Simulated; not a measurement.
# Single-point calculation of CH$_{4}$O$_{3}$W

System: CH$_{4}$O$_{3}$W (W(CH)(OH)3).
Method: RKS PBE0-D4/def2-TZVP.

The geometry comes from this level: PBE0-D4/def2-SVP. Figures and captions count atoms from 1; the log counts them from 0 in places.

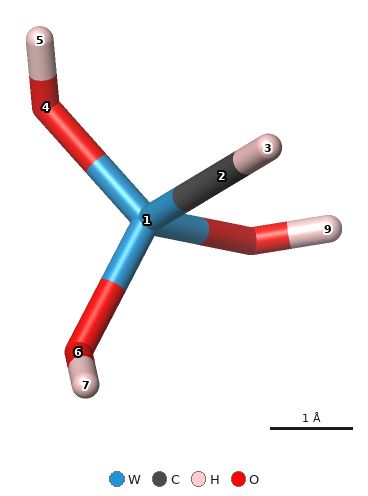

Fig. 1: The structure as given in the input (stick view, seen at a tilt; atoms are numbered from 1 in the order of the input). Sticks mark near contacts. Bond lengths as drawn: C–H 1.09 Å, C–W 1.75 Å, H–O 0.96 Å and O–W 1.89 Å.

## Input
```yaml
crystal:
  periodic: [false, false, false]
  atoms:
    - {symbol: W, position_ang: [-0.005919, -0.001585, -0.370851]}
    - {symbol: C, position_ang: [0.021856, 0.005803, 1.374258]}
    - {symbol: H, position_ang: [0.039259, 0.010453, 2.466862]}
    - {symbol: O, position_ang: [1.756397, 0.431239, -0.913764]}
    - {symbol: H, position_ang: [2.487734, 0.611173, -0.315291]}
    - {symbol: O, position_ang: [-1.276045, 1.312379, -0.869052]}
    - {symbol: H, position_ang: [-1.780446, 1.851194, -0.252075]}
    - {symbol: O, position_ang: [-0.522589, -1.754665, -0.868407]}
    - {symbol: H, position_ang: [-0.720236, -2.465989, -0.251680]}
basis:
  gaussian: {orbitals: def2-TZVP, initial_orbitals: start.molden}
hamiltonian: {xc: pbe0, dispersion: d4}
scf: {omitted_lower_state_checks: [starts]}
output: {forces: true, orbitals: {seedname: orbitals}}
```

Run on 4 threads of Intel Xeon, 63 GiB of memory available, shared host.

Launched with:
```bash
dft run in.yaml --threads 4 --pin off --events-out ev --progress --plain --max-ram 3916MiB
```

## Output
```
Functional definition: PBE0
  name "PBE0"
  cite "Adamo & Barone, J. Chem. Phys. 110, 6158 (1999) doi:10.1063/1.478522"
  cite "Perdew, Burke & Ernzerhof, Phys. Rev. Lett. 77, 3865 (1996) doi:10.1103/PhysRevLett.77.3865"
  parent pbe
  parameter a = 0.25
  parameter kappa = 0.804
  parameter beta = 0.06672455060314922
  exchange = (1 - a)*pbe_x(kappa = kappa, mu = beta*pi^2/3) + a*exact_x
  correlation = pbe_c(beta = beta)
these checks for a lower state are left out or cut short: starts
1209 factors; their error is unknown
mean field evaluation 1: about -9062.4505 eV, gradient 1.7e2 eV
mean field evaluation 2: about -9066.5352 eV, gradient 4.5e0 eV
mean field evaluation 4: about -9066.6187 eV, gradient 3.6e-1 eV
mean field evaluation 8: about -9066.6188 eV, gradient 2.3e-5 eV
mean field -9066.61884197 eV, -333.1920968675 hartree, gradient 2.3e-5 eV, S^2 0.000000; 0 other end points of the search recorded, 0 dependent functions left out
the calculation of the forces begins
reference -9066.61887081 eV, -333.1920979273 hartree; 24, 24 occupied and 164, 164 virtual orbitals, 1209 factors
Total energy: -9066.78465345 eV, -333.1981903268 hartree
Atom 0 at    -0.005919    -0.001585    -0.370851 Å, force     0.009356     0.002706     0.586116 eV/Å
Atom 1 at     0.021856     0.005803     1.374258 Å, force     0.001662     0.000242     0.100372 eV/Å
Atom 2 at     0.039259     0.010453     2.466862 Å, force    -0.005621    -0.001614    -0.353539 eV/Å
Atom 3 at     1.756397     0.431239    -0.913764 Å, force     0.090202     0.022202    -0.022170 eV/Å
Atom 4 at     2.487734     0.611173    -0.315291 Å, force    -0.228883    -0.056322    -0.086505 eV/Å
Atom 5 at    -1.276045     1.312379    -0.869052 Å, force    -0.064637     0.066982    -0.019440 eV/Å
Atom 6 at    -1.780446     1.851194    -0.252075 Å, force     0.160373    -0.169199    -0.092672 eV/Å
Atom 7 at    -0.522589    -1.754665    -0.868407 Å, force    -0.026461    -0.089875    -0.020162 eV/Å
Atom 8 at    -0.720236    -2.465989    -0.251680 Å, force     0.064009     0.224879    -0.091999 eV/Å
Dipole moment:     0.006329     0.001493     0.394060 e Å
Checks for a lower state left out: starts
```

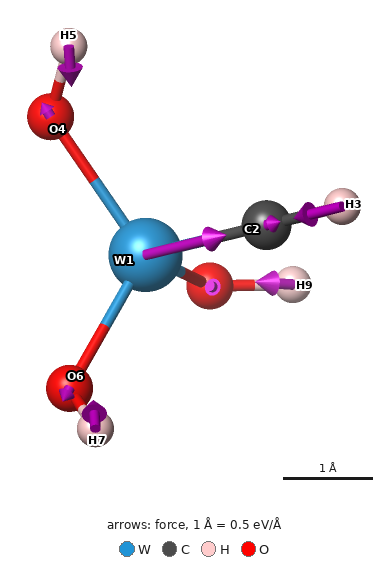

Fig. 2: Forces on the atoms as pink arrows (ball-and-stick view, seen at a tilt; atoms are numbered from 1 in the order of the input). The largest act on W1 (0.59 eV/Å); H3 (0.35 eV/Å); H5, H7, H9 (0.25 eV/Å). The geometry is not a stationary point of this energy.

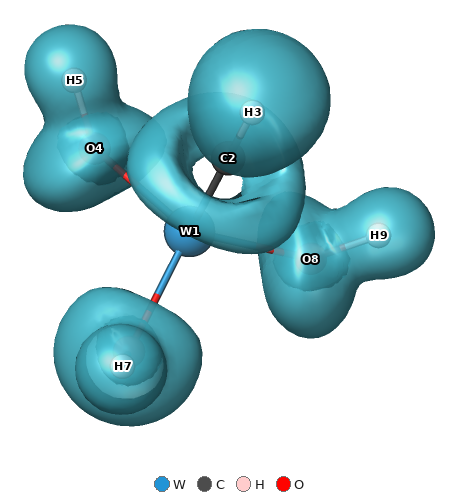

Fig. 3: Isosurface of the electron localisation function at 0.75 (cyan), seen at a tilt. Only the valence region is drawn (cores and ρ < 0.01 e/Å³ removed). Along the contacts the grid gives the following. C–W (1.75 Å): the ELF peaks at about 0.70 in the valence shell of C, 0.7 Å from its nucleus, and is about 0.35 at the midpoint. W–O (1.89 Å): the ELF peaks at about 0.85 in the valence shell of O, 0.5 Å from its nucleus, and is about 0.25 at the midpoint.

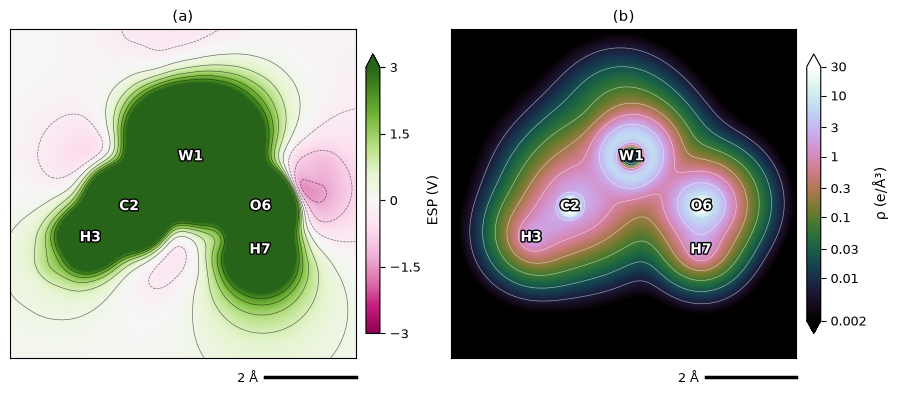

Fig. 4: (a) molecular electrostatic potential; (b) electron density on the plane of atoms C2, W1 and O6. W–O (1.89 Å): ρ at the midpoint is about 1.1 e/Å³.

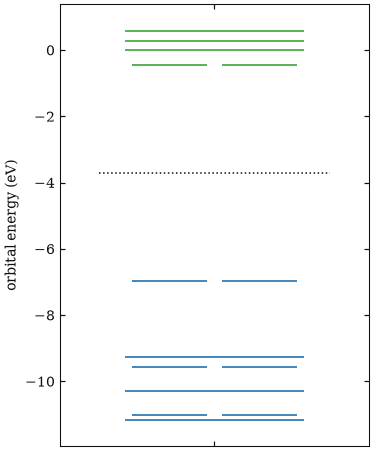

Fig. 5: Orbital energies near the frontier; the dotted line parts filled from empty levels, and levels within 0.02 eV of each other stand side by side. Highest filled −6.97 eV, lowest empty −0.45 eV, 6.52 eV apart.

## Summary

```json
{"quantity": "outcome", "value": "converged"}
{"quantity": "total energy", "value": "−9066.7847 eV"}
{"quantity": "mean-field energy", "value": "−9066.6189 eV"}
{"quantity": "dispersion energy", "value": "−0.1658 eV"}
{"quantity": "SCF solution under orbital rotations", "value": "stable"}
{"quantity": "HOMO", "value": "−6.97 eV"}
{"quantity": "LUMO", "value": "−0.45 eV"}
{"quantity": "largest force (length of the vector)", "value": "0.586 eV/Å"}
{"quantity": "dipole moment", "value": "1.89 D"}
{"quantity": "wall time", "value": "1.7 s (CPU time 6 s)"}
{"quantity": "peak memory", "value": "0.45 GiB"}
```
